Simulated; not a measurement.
# Charge state +1 of N_F in LiF (Fm-3m)

Aim: the structure, spin and electronic states of N_F in LiF (Fm-3m) with charge +1. The model is a cell of 54 host atoms with 1 F taken out and 1 N put in.

Method: plane-wave PAW DFT, PBEsol; relaxation and single points of a defect supercell at fixed charge in a uniform background.

## 1. The structure

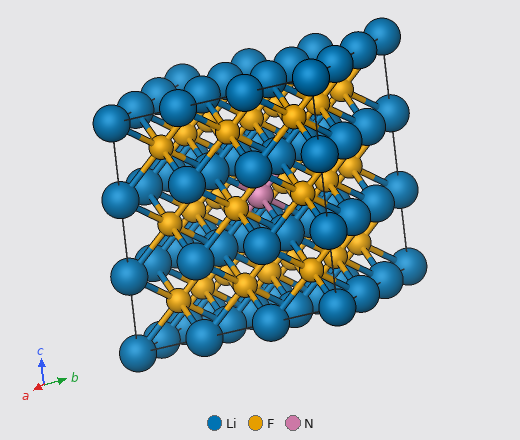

Start, viewed slightly off an axis; lithium blue, fluorine orange, nitrogen pink. Bonds to atoms that aren't drawn are left out. Some periodic images of atoms are drawn too.

The cell holds 54 atoms: 27 Li, 26 F and 1 N. Cell: a = 8.499 Å, b = 8.499 Å, c = 8.499 Å, α = 60.0°, β = 60.0°, γ = 60.0°. It derives from LiF (space group Fm-3m). Nearest the centre at fractional (0.500, 0.500, 0.500): N28 at 0.00 Å, Li29 at 2.00 Å, Li35 at 2.00 Å, Li51 at 2.00 Å, Li47 at 2.00 Å, Li45 at 2.00 Å, Li33 at 2.00 Å, F12 at 2.83 Å. The cell carries charge +1.

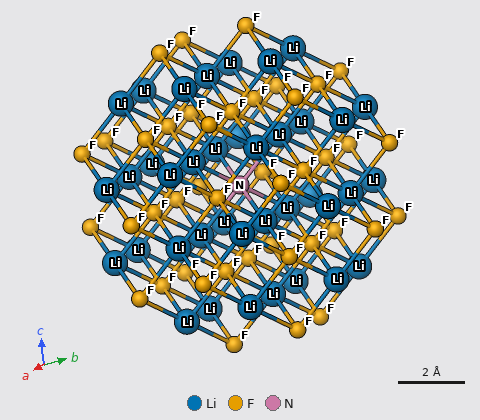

The atoms within 5 Å of the centre.

The host's dielectric constants go in as inputs: 2.09 for the electrons alone, 9.46 with the ions, from a response run on this crystal (DFPT, PBEsol) at that run's own cell.

The cell's shortest repeat is 8.5 Å.

Spin is on, and the cell's moment is fixed at 1 μB.

## 2. Relaxing the atoms, PBEsol

Each atom starts 0.05 Å or so off its site in a random direction: a symmetric start keeps its symmetry, and would miss off-centre moves and Jahn–Teller distortions. Forces are taken at one point at (¼, ¼, ¼). The cell holds 1 electron fewer than the neutral one, with a uniform background that keeps it neutral on the whole. The electron count is odd, so at least one spin is unpaired; this run locks the moment at 1 μB.

Input file qp1_M1.relax/input.yaml:

```yaml
crystal:
  lattice:
    - [0.0, 6.00988155, 6.00988155]
    - [6.00988155, 0.0, 6.00988155]
    - [6.00988155, 6.00988155, 0.0]
  atoms:
    - { symbol: Li, position: [0.0, 0.0, 0.0] }
    - { symbol: F, position: [0.16666667, 0.16666667, 0.16666667] }
    - { symbol: Li, position: [0.0, 0.0, 0.33333333] }
    - { symbol: F, position: [0.16666667, 0.16666667, 0.5] }
    - { symbol: Li, position: [0.0, 0.0, 0.66666667] }
    - { symbol: F, position: [0.16666667, 0.16666667, 0.83333333] }
    - { symbol: Li, position: [0.0, 0.33333333, 0.0] }
    - { symbol: F, position: [0.16666667, 0.5, 0.16666667] }
    - { symbol: Li, position: [0.0, 0.33333333, 0.33333333] }
    - { symbol: F, position: [0.16666667, 0.5, 0.5] }
    - { symbol: Li, position: [0.0, 0.33333333, 0.66666667] }
    - { symbol: F, position: [0.16666667, 0.5, 0.83333333] }
    - { symbol: Li, position: [0.0, 0.66666667, 0.0] }
    - { symbol: F, position: [0.16666667, 0.83333333, 0.16666667] }
    - { symbol: Li, position: [0.0, 0.66666667, 0.33333333] }
    - { symbol: F, position: [0.16666667, 0.83333333, 0.5] }
    - { symbol: Li, position: [0.0, 0.66666667, 0.66666667] }
    - { symbol: F, position: [0.16666667, 0.83333333, 0.83333333] }
    - { symbol: Li, position: [0.33333333, 0.0, 0.0] }
    - { symbol: F, position: [0.5, 0.16666667, 0.16666667] }
    - { symbol: Li, position: [0.33333333, 0.0, 0.33333333] }
    - { symbol: F, position: [0.5, 0.16666667, 0.5] }
    - { symbol: Li, position: [0.33333333, 0.0, 0.66666667] }
    - { symbol: F, position: [0.5, 0.16666667, 0.83333333] }
    - { symbol: Li, position: [0.33333333, 0.33333333, 0.0] }
    - { symbol: F, position: [0.5, 0.5, 0.16666667] }
    - { symbol: Li, position: [0.33333333, 0.33333333, 0.33333333] }
    - { symbol: "N", position: [0.5, 0.5, 0.5] }
    - { symbol: Li, position: [0.33333333, 0.33333333, 0.66666667] }
    - { symbol: F, position: [0.5, 0.5, 0.83333333] }
    - { symbol: Li, position: [0.33333333, 0.66666667, 0.0] }
    - { symbol: F, position: [0.5, 0.83333333, 0.16666667] }
    - { symbol: Li, position: [0.33333333, 0.66666667, 0.33333333] }
    - { symbol: F, position: [0.5, 0.83333333, 0.5] }
    - { symbol: Li, position: [0.33333333, 0.66666667, 0.66666667] }
    - { symbol: F, position: [0.5, 0.83333333, 0.83333333] }
    - { symbol: Li, position: [0.66666667, 0.0, 0.0] }
    - { symbol: F, position: [0.83333333, 0.16666667, 0.16666667] }
    - { symbol: Li, position: [0.66666667, 0.0, 0.33333333] }
    - { symbol: F, position: [0.83333333, 0.16666667, 0.5] }
    - { symbol: Li, position: [0.66666667, 0.0, 0.66666667] }
    - { symbol: F, position: [0.83333333, 0.16666667, 0.83333333] }
    - { symbol: Li, position: [0.66666667, 0.33333333, 0.0] }
    - { symbol: F, position: [0.83333333, 0.5, 0.16666667] }
    - { symbol: Li, position: [0.66666667, 0.33333333, 0.33333333] }
    - { symbol: F, position: [0.83333333, 0.5, 0.5] }
    - { symbol: Li, position: [0.66666667, 0.33333333, 0.66666667] }
    - { symbol: F, position: [0.83333333, 0.5, 0.83333333] }
    - { symbol: Li, position: [0.66666667, 0.66666667, 0.0] }
    - { symbol: F, position: [0.83333333, 0.83333333, 0.16666667] }
    - { symbol: Li, position: [0.66666667, 0.66666667, 0.33333333] }
    - { symbol: F, position: [0.83333333, 0.83333333, 0.5] }
    - { symbol: Li, position: [0.66666667, 0.66666667, 0.66666667] }
    - { symbol: F, position: [0.83333333, 0.83333333, 0.83333333] }
  host:
    repeats: [3, 3, 3]
    atoms:
      - { symbol: Li, position: [0.0, 0.0, 0.0] }
      - { symbol: F, position: [0.5, 0.5, 0.5] }
total_charge: 1
basis:
  ecutwfc: 420
  xc_grid: 2
hamiltonian:
  xc: pbesol
  pseudopotentials: { kind: paw, paw: { folder: soft_1 }, xc_functional: pbe }
kpoints:
  mp_grid: { grid: [1, 1, 1], shift: [0.25, 0.25, 0.25] }
magnetization:
  spin_polarized: true
  initial_magnetization: 1
  spin_locking: { lock_magnetization: hard }
scf:
  occupations: { method: fixed }
  max_iter: 60
output:
  forces: true
  charged_corrections:
    epsilon: 2.09
    static_epsilon: 9.46
    defect_position: [0.5, 0.5, 0.5]
relax:
  f_tol: 0.02
  max_steps: 80
  random_displacement: { amplitude: 0.05, seed: 1665 }
checkpoint:
  write: "../qp1_M1.relax.run"
  compress: false
  write_wavefunctions: true
  write_every: 100000
```

Launch:

```
> dft run input.yaml --threads 4 --pin off --max-ram 7536MiB --backend cpu --events-out ev --progress --plain --runs-dir out
```

Numbers of over 12 decimals in the logs are rounded to 6 here.

The log of the run:

```text
[... repeated set-up lines and file paths are left out, and long positions are rounded to six places ...]
Engine: dft, aarch64-unknown-linux-gnu
Pseudopotentials: kind: paw
Pseudopotential: Li, paw, valence charge 3, recommended cutoff 420 eV (normal), soft_1/Li.paw
Pseudopotential: F, paw, valence charge 7, recommended cutoff 420 eV (normal), soft_1/F.paw
Pseudopotential: N, paw, valence charge 5, recommended cutoff 420 eV (normal), soft_1/N.paw
Functional definition: PBEsol
  exchange = pbesol_x
  correlation = pbesol_c
Crystal: 54 atoms, lattice volume = 434.138 Å³
Basis set: ecut = 420 eV, 8441 PW (Γ), exchange–correlation on 120×120×120 points (8 copies of the dense FFT grid, shifted against one another)
Bands: 188, of which v1, the nominal top of the filled ones, is band 134 counted from 1 (133 counted from 0)
Symmetry: 1 space group operations
k-points: 1
Non-local potential: Li, projectors of the file, l = 0: 3, l = 1: 2, l = 2: 1
Non-local potential: F, projectors of the file, l = 0: 2, l = 1: 2, l = 2: 1
Non-local potential: N, projectors of the file, l = 0: 2, l = 1: 2, l = 2: 1
PAW form: soft (Blöchl's): semilocal exchange-correlation on the pseudo side does not see the compensation charge
PAW frozen core: F, regenerated for the run's functional, and the local potential with it (the file was generated under x = pbe(κ = 0.804, μ = 0.219515), c = pbe(β = 0.066725))
PAW frozen core: N, regenerated for the run's functional, and the local potential with it (the file was generated under x = pbe(κ = 0.804, μ = 0.219515), c = pbe(β = 0.066725))
PAW one-centre angular grid: Li, 110 points (default); XC on 64 Gauss nodes
PAW one-centre angular grid: F, 110 points (default); XC on 64 Gauss nodes
PAW one-centre angular grid: N, 110 points (default); XC on 64 Gauss nodes
Initial density: superposition of atomic densities (chi_scale 0.1, normalization cell, long waves kept (reshape's long-wave potential 0.30 eV rms))
Starting moments: Σ|m| = 1 μB on 54 of 54 sites
Initial wavefunctions: pseudopotential atomic-orbital guess
Functional: x = pbesol(κ = 0.804, μ = 0.123457), c = pbesol(β = 0.046)
SCF iter   1: F=—  HF=-26752.364270 eV  |F-HF|=—  |Δ(HF+E_count)|=         —  Δρ=5.37e-2 (↑4.79e-2 ↓5.37e-2)  dr2=6.64e1  dr2_m=1.49e-1  M=1.000 μB ∫|m|=1.019 μB  β_m=0.30  ethr=3.10e-3  ⟨swp⟩=4.0  Hψ=1189  notcnv=0  defer=96
preconditioner: auto → Resta (q_TF=auto, 2.516 Å⁻¹)  ε∞=2.8  [insulator: Δε(μ)=0.031 eV  Ē_g=19.409 eV  n_scr=112 (ndim 8)  ℏωp=26.0 eV  f_vac=0.000  ε∞_Penn≈2.8]
spin=Collinear: Resta preconditioning applied to the charge; magnetization (m = ρ↑ − ρ↓) channel mixes plain (no charge-response kernel on spin).
SCF iter   2: F=—  HF=-26750.024196 eV  |F-HF|=—  |Δ(HF+E_count)|=    2.34e0  Δρ=3.97e-2 (↑2.89e-2 ↓3.97e-2)  dr2=1.38e1  dr2_m=5.95e-1  M=1.000 μB ∫|m|=1.069 μB  β_m=0.27  ethr=3.10e-3  ⟨swp⟩=3.5  Hψ=614  notcnv=0  defer=104
SCF iter   3: F=—  HF=-26749.361111 eV  |F-HF|=—  |Δ(HF+E_count)|=   6.63e-1  Δρ=3.18e-2 (↑2.55e-2 ↓3.18e-2)  dr2=7.51e0  dr2_m=4.27e-1  M=1.000 μB ∫|m|=1.061 μB  β_m=0.47  ethr=3.10e-3  ⟨swp⟩=2.0  Hψ=557  notcnv=0  defer=105
SCF iter   4: F=—  HF=-26750.325087 eV  |F-HF|=—  |Δ(HF+E_count)|=   9.64e-1  Δρ=2.59e-2 (↑2.49e-2 ↓2.59e-2)  dr2=4.59e0  dr2_m=1.63e-1  M=1.000 μB ∫|m|=1.115 μB  β_m=0.43  ethr=2.81e-3  ⟨swp⟩=2.0  Hψ=557  notcnv=0  defer=105
SCF iter   5: F=—  HF=-26751.524090 eV  |F-HF|=—  |Δ(HF+E_count)|=    1.20e0  Δρ=3.36e-2 (↑3.34e-2 ↓3.36e-2)  dr2=2.89e1  dr2_m=4.70e-3  M=1.000 μB ∫|m|=1.078 μB  β_m=0.36  ethr=1.72e-3  ⟨swp⟩=2.0  Hψ=557  notcnv=0  defer=105  recentre
SCF iter   6: F=—  HF=-26750.494507 eV  |F-HF|=—  |Δ(HF+E_count)|=    1.03e0  Δρ=2.10e-2 (↑2.02e-2 ↓2.10e-2)  dr2=2.83e0  dr2_m=7.69e-3  M=1.000 μB ∫|m|=1.139 μB  β_m=0.38  ethr=1.72e-3  ⟨swp⟩=2.5  Hψ=446  notcnv=0  defer=105
SCF iter   7: F=—  HF=-26750.233593 eV  |F-HF|=—  |Δ(HF+E_count)|=   2.61e-1  Δρ=1.71e-2 (↑1.60e-2 ↓1.71e-2)  dr2=1.87e0  dr2_m=1.39e-2  M=1.000 μB ∫|m|=1.260 μB  β_m=0.54  ethr=1.06e-3  ⟨swp⟩=2.0  Hψ=395  notcnv=0  defer=102
SCF iter   8: F=—  HF=-26750.021546 eV  |F-HF|=—  |Δ(HF+E_count)|=   2.12e-1  Δρ=1.44e-2 (↑1.44e-2 ↓1.20e-2)  dr2=3.03e-1  dr2_m=6.47e-1  M=1.000 μB ∫|m|=1.847 μB  β_m=0.77  ethr=7.00e-4  ⟨swp⟩=2.0  Hψ=444  notcnv=0  defer=105
SCF iter   9: F=—  HF=-26750.186875 eV  |F-HF|=—  |Δ(HF+E_count)|=   1.65e-1  Δρ=1.27e-2 (↑1.27e-2 ↓9.84e-3)  dr2=3.42e-1  dr2_m=4.61e-1  M=1.000 μB ∫|m|=1.865 μB  β_m=0.88  ethr=1.14e-4  ⟨swp⟩=2.0  Hψ=556  notcnv=0  defer=104
SCF iter  10: F=—  HF=-26750.347632 eV  |F-HF|=—  |Δ(HF+E_count)|=   1.61e-1  Δρ=1.26e-2 (↑1.26e-2 ↓9.43e-3)  dr2=6.29e-1  dr2_m=2.85e-1  M=1.000 μB ∫|m|=1.819 μB  β_m=0.67  ethr=1.14e-4  ⟨swp⟩=2.0  Hψ=445  notcnv=0  defer=105
SCF iter  11: F=—  HF=-26750.349001 eV  |F-HF|=—  |Δ(HF+E_count)|=   1.37e-3  Δρ=9.65e-3 (↑9.65e-3 ↓6.61e-3)  dr2=2.21e-1  dr2_m=2.22e-1  M=1.000 μB ∫|m|=1.866 μB  β_m=0.24  ethr=1.14e-4  ⟨swp⟩=2.0  Hψ=445  notcnv=0  defer=105
SCF iter  12: F=—  HF=-26750.393352 eV  |F-HF|=—  |Δ(HF+E_count)|=   4.44e-2  Δρ=6.75e-3 (↑6.75e-3 ↓5.11e-3)  dr2=8.94e-2  dr2_m=1.26e-1  M=1.000 μB ∫|m|=1.885 μB  β_m=0.33  ethr=8.27e-5  ⟨swp⟩=2.0  Hψ=556  notcnv=0  defer=105
SCF iter  13: F=—  HF=-26750.441948 eV  |F-HF|=—  |Δ(HF+E_count)|=   4.86e-2  Δρ=4.04e-3 (↑4.04e-3 ↓3.14e-3)  dr2=2.76e-2  dr2_m=4.52e-2  M=1.000 μB ∫|m|=1.908 μB  β_m=0.83  ethr=3.35e-5  ⟨swp⟩=2.0  Hψ=445  notcnv=0  defer=105
SCF iter  14: F=—  HF=-26750.476944 eV  |F-HF|=—  |Δ(HF+E_count)|=   3.50e-2  Δρ=1.88e-3 (↑1.88e-3 ↓1.18e-3)  dr2=3.18e-2  dr2_m=1.86e-3  M=1.000 μB ∫|m|=1.957 μB  β_m=0.75  ethr=1.04e-5  ⟨swp⟩=3.0  Hψ=585  notcnv=0  defer=105
SCF iter  15: F=—  HF=-26750.472047 eV  |F-HF|=—  |Δ(HF+E_count)|=   4.90e-3  Δρ=9.05e-4 (↑9.05e-4 ↓8.35e-4)  dr2=6.32e-3  dr2_m=8.31e-4  M=1.000 μB ∫|m|=1.944 μB  β_m=0.59  ethr=1.04e-5  ⟨swp⟩=2.5  Hψ=545  notcnv=0  defer=105
SCF iter  16: F=—  HF=-26750.471814 eV  |F-HF|=—  |Δ(HF+E_count)|=   2.33e-4  Δρ=2.98e-4 (↑2.98e-4 ↓2.57e-4)  dr2=5.48e-4  dr2_m=1.06e-4  M=1.000 μB ∫|m|=1.940 μB  β_m=0.75  ethr=2.37e-6  ⟨swp⟩=2.0  Hψ=466  notcnv=0  defer=105
SCF iter  17: F=—  HF=-26750.471788 eV  |F-HF|=—  |Δ(HF+E_count)|=   2.60e-5  Δρ=1.55e-4 (↑1.55e-4 ↓1.07e-4)  dr2=1.63e-4  dr2_m=1.42e-5  M=1.000 μB ∫|m|=1.939 μB  β_m=0.67  ethr=2.05e-7  ⟨swp⟩=2.0  Hψ=488  notcnv=0  defer=105
SCF iter  18: F=—  HF=-26750.471764 eV  |F-HF|=—  |Δ(HF+E_count)|=   2.41e-5  Δρ=5.08e-5 (↑4.78e-5 ↓5.08e-5)  dr2=1.01e-5  dr2_m=6.90e-6  M=1.000 μB ∫|m|=1.939 μB  β_m=0.81  ethr=6.09e-8  ⟨swp⟩=2.0  Hψ=484  notcnv=0  defer=105
[...]
SCF iter   5: F=—  HF=-26751.571744 eV  |F-HF|=—  |Δ(HF+E_count)|=   5.63e-4  Δρ=2.35e-5 (↑2.29e-5 ↓2.35e-5)  dr2=2.76e-6  dr2_m=9.06e-7  M=1.000 μB ∫|m|=1.920 μB  β_m=0.72  ethr=6.99e-9  ⟨swp⟩=2.0  Hψ=472  notcnv=0  defer=96
SCF iter   6: F=—  HF=-26751.571746 eV  |F-HF|=—  |Δ(HF+E_count)|=   2.68e-6  Δρ=1.60e-5 (↑1.43e-5 ↓1.60e-5)  dr2=3.33e-7  dr2_m=7.85e-7  M=1.000 μB ∫|m|=1.920 μB  β_m=0.86  ethr=1.04e-9  ⟨swp⟩=2.0  Hψ=539  notcnv=0  defer=96
SCF iter   7: F=—  HF=-26751.571748 eV  |F-HF|=—  |Δ(HF+E_count)|=   1.33e-6  Δρ=1.46e-5 (↑1.44e-5 ↓1.46e-5)  dr2=1.80e-7  dr2_m=7.66e-7  M=1.000 μB ∫|m|=1.920 μB  β_m=0.93  ethr=3.75e-11  ⟨swp⟩=4.0  Hψ=912  notcnv=0
SCF iter   8: F=—  HF=-26751.571749 eV  |F-HF|=—  |Δ(HF+E_count)|=   1.48e-6  Δρ=1.40e-5 (↑1.40e-5 ↓1.33e-5)  dr2=3.08e-8  dr2_m=7.30e-7  M=1.000 μB ∫|m|=1.920 μB  β_m=0.96  ethr=3.75e-11  ⟨swp⟩=4.0  Hψ=1001  notcnv=0
SCF iter   9: F=—  HF=-26751.571751 eV  |F-HF|=—  |Δ(HF+E_count)|=   1.61e-6  Δρ=1.36e-5 (↑1.31e-5 ↓1.36e-5)  dr2=4.00e-8  dr2_m=6.90e-7  M=1.000 μB ∫|m|=1.920 μB  β_m=0.98  ethr=1.15e-11  ⟨swp⟩=4.0  Hψ=972  notcnv=0
SCF iter  10: F=—  HF=-26751.571755 eV  |F-HF|=—  |Δ(HF+E_count)|=   4.63e-6  Δρ=1.28e-5 (↑1.17e-5 ↓1.28e-5)  dr2=6.66e-8  dr2_m=5.80e-7  M=1.000 μB ∫|m|=1.920 μB  β_m=0.26  ethr=1.15e-11  ⟨swp⟩=4.0  Hψ=1048  notcnv=0
SCF iter  11: F=—  HF=-26751.571762 eV  |F-HF|=—  |Δ(HF+E_count)|=   6.55e-6  Δρ=1.05e-5 (↑1.02e-5 ↓1.05e-5)  dr2=1.51e-8  dr2_m=4.25e-7  M=1.000 μB ∫|m|=1.919 μB  β_m=0.24  ethr=1.15e-11  ⟨swp⟩=4.0  Hψ=1077  notcnv=0
SCF iter  12: F=—  HF=-26751.571770 eV  |F-HF|=—  |Δ(HF+E_count)|=   8.01e-6  Δρ=7.87e-6 (↑7.87e-6 ↓7.84e-6)  dr2=6.32e-9  dr2_m=2.42e-7  M=1.000 μB ∫|m|=1.919 μB  β_m=0.74  ethr=5.67e-12  ⟨swp⟩=5.0  Hψ=1083  notcnv=0
SCF iter  13: F=—  HF=-26751.571779 eV  |F-HF|=—  |Δ(HF+E_count)|=   9.40e-6  Δρ=7.63e-6 (↑7.05e-6 ↓7.63e-6)  dr2=1.40e-8  dr2_m=2.09e-7  M=1.000 μB ∫|m|=1.917 μB  β_m=0.87  ethr=2.37e-12  ⟨swp⟩=6.0  Hψ=1245  notcnv=0
iter 14 did not close the SCF: its close was put off for a magnetic moment that had not settled (scf_convergence_deferred on its scf_iter line)
SCF iter  14: F=-26751.571780 eV  HF=-26751.571780 eV  |F-HF|=3.86e-8  |Δ(HF+E_count)|=   1.61e-7  Δρ=3.73e-6 (↑3.63e-6 ↓3.73e-6)  dr2=1.03e-8  dr2_m=5.20e-8  M=1.000 μB ∫|m|=1.917 μB  β_m=0.94  ethr=2.37e-12  ⟨swp⟩=3.0  Hψ=812  notcnv=0
SCF iter  15: F=-26751.571780 eV  HF=-26751.571780 eV  |F-HF|=4.62e-8  |Δ(HF+E_count)|=   7.11e-8  Δρ=2.38e-6 (↑2.28e-6 ↓2.38e-6)  dr2=5.36e-8  dr2_m=1.80e-9  M=1.000 μB ∫|m|=1.917 μB  ethr=2.37e-12  ⟨swp⟩=1.0  Hψ=1092  notcnv=0
SCF 5 converged in 15 iterations: F = -26751.571780 eV  dr2 = 5.36e-8
relax step   5: F+E_penalty+E_count = -26751.57177961 eV  Δ(F+E_penalty+E_count) = -4.664e-3 eV  max|allowed force component| = 9.125e-3 eV/Å  Δτ_max = 0.0128 Å  (15 SCF iters, accepted)
NSCF: frozen V_eff on 1 k-points
the band table was solved once a step of the walk had ended and its energy, with any forces and stress, was formed, with the checks that follow a solve (1828 applications of the Hamiltonian). They found nothing against the state; [...]
SCF converged after 15 iterations
Stability checked in part: among states of this total moment the steps that led to this state did not find it unstable. No probe was made; neither looks for a lower state of another moment (fixed_total_moment; see scf.lower_state_search)
Magnetization: 1.0000 μB (134.0000 up, 133.0000 down)
Absolute magnetization: 1.9332 μB (∫|ρ↑−ρ↓|, with the PAW one-centre terms)
Spin contamination: 1.0032 ħ² per cell (⟨S²⟩ above its minimum at these occupations)
Per-site moments (μB) at R_I (Å): [(1.1036809137171626e-5, 0.815057), (-8.577412371874762e-5, 0.824691), (4.9748516880925084e-5, 0.823991), [... 51 left out ...]
Free energy (F): -26751.571780 eV
Harris-Foulkes:  -26751.571780 eV  (|F-HF|=4.62e-8)
Internal energy: -26751.571780 eV  (E = F + TS)
E sigma→0 (E₀):  -26751.571780 eV
Fermi energy:    1.559827 (↑ 1.232238, ↓ 1.559827) eV
--- Per-component energies (eV) ---
  E_band       = -3108.505377
  E_kinetic    = 5733.511620
  E_local      = -17178.159967  (includes V_loc(G=0)·N_el)
  E_nonlocal   = 1789.765087
  E_hartree    = 5929.773183
  E_xc         = -2288.752083
  E_vxc        = -2955.290772  (∫ρ·V_xc dr)
  E_paw        = -5887.064798  (= ΣΔE_a)
  E_vpaw       = -2357.896415  (= ΣTr[D̂ρ^β])
  E_aug_tail   = 0.026428  (compensation charges beyond the density's cutoff)
  E_ewald      = -14851.802858
  E_core_change = 1.131608  (= ΣΔE_core)
  E_smearing   = -0.000000  (= −TS)
  E_closure    = -0.000000  (closes the sum)
  E_deformation_potential = 15.827212  (in the stress; not in F)
  Σ components = -26751.571780   (vs F -26751.571780, Δ=0.00e0)
--- Forces (eV/Å), atoms counted from 1 ---
  atom   1  Li     0.00080992     0.00128225     0.00050776
  atom   2  F     -0.00225226    -0.00254462     0.00016512
  [... 7 atoms left out ...]
  atom  10  F     -0.00304146    -0.00184527     0.00049543
  [... 13 atoms left out ...]
  atom  24  F     -0.00112692    -0.00455086     0.00282666
  [... 3 atoms left out ...]
  atom  28  N     -0.00000138    -0.00506020    -0.00123614
  atom  29  Li    -0.00866549    -0.00407792    -0.00439174
  [... 2 atoms left out ...]
  atom  32  F     -0.00095755     0.00366046    -0.00429254
  atom  33  Li    -0.00024308    -0.00267674    -0.00122759
  [... 1 atom left out ...]
  atom  35  Li     0.00461906     0.00340998     0.00648715
  [... 9 atoms left out ...]
  atom  45  Li    -0.00433573    -0.00136439    -0.00626923
  [... 1 atom left out ...]
  atom  47  Li     0.00215901     0.00687484     0.00204595
  [... 3 atoms left out ...]
  atom  51  Li     0.00743540     0.00638474     0.00437536
  [... 3 atoms left out ...]
  max |Σ_I F_I| component: 7.41e-7 eV/Å
--- Charged-cell corrections in eV (Makov–Payne, q = +1.000 e, ε = 9.460) ---
  F (periodic)     = -26751.571780  (uncorrected; the corrections below are reported, never added to it)
  E_corr1          = +0.290309  (monopole, q²α_M/2εL)
  F Makov-Payne    = -26751.281470  (F + E_corr1; no measured alignment; for a localised charge, not one spread in a band: unchecked)
  no potential alignment in this run, which stands beside a crystal: run the host's input off dft write-host-input, and read the two finished runs by dft place-levels (neither reads a slab, a wire or a sheet, whose cell leaves a vacuum)
--- Band table (eV) ---
  k-point 0 ↑: bands = ["-39.1436", "-39.1351", "-39.1331", "-39.1281", [... 180 left out ...] "18.1406", "18.2229", "18.4120", "18.4144"]
  k-point 0 ↓: bands = ["-39.1381", "-39.1287", "-39.1266", "-39.1218", [... 180 left out ...] "18.1828", "18.2341", "18.4332", "18.4373"]
--- Relaxed structure (5 steps of the walk, 4 accepted, 0 SCFs on fresh bases) ---
  F+E_penalty+E_count = -26751.57177961 eV   max|allowed force component| = 9.125e-3 eV/Å
  atoms:
    - { symbol: Li, position: [-0.000311, 0.000509, -0.000235] }
    - { symbol: F, position: [0.166115, 0.166865, 0.166030] }
    [... 7 atoms left out ...]
    - { symbol: F, position: [0.169998, 0.500612, 0.499811] }
    [... 13 atoms left out ...]
    - { symbol: F, position: [0.499852, 0.170963, 0.829422] }
    [... 3 atoms left out ...]
    - { symbol: N, position: [0.499993, 0.500351, 0.499932] }
    - { symbol: Li, position: [0.317208, 0.318255, 0.681815] }
    [... 2 atoms left out ...]
    - { symbol: F, position: [0.499607, 0.830085, 0.170194] }
    - { symbol: Li, position: [0.316685, 0.682716, 0.317255] }
    [... 1 atom left out ...]
    - { symbol: Li, position: [0.317235, 0.683505, 0.682438] }
    [... 9 atoms left out ...]
    - { symbol: Li, position: [0.682148, 0.317530, 0.317089] }
    [... 1 atom left out ...]
    - { symbol: Li, position: [0.682861, 0.318132, 0.682361] }
    [... 3 atoms left out ...]
    - { symbol: Li, position: [0.682172, 0.682907, 0.317703] }
    [... 3 atoms left out ...]
```

The job ended after 2 min (4 threads of Arm Neoverse V1, shared host; peak memory 1.2 GiB; 7.6 min of CPU time).

(Continued in part 2 of 2.)

[Logs are printed without paths, hosts, clocks, repeated set-up lines and the standing remarks that a program may print on its own settings, such as how far it seeks lower states.]

[Hosts, paths, dates, database ids (printed as entryN), source tags and the programs' standing remarks are cut or masked in the printed files.]

[A defect's name tells the site on which it was built; relaxed atoms can leave that site.]

[For some hosts the program warned that the k-mesh of the response run may be too coarse for force constants and the static dielectric constant; such warnings are not shown here.]
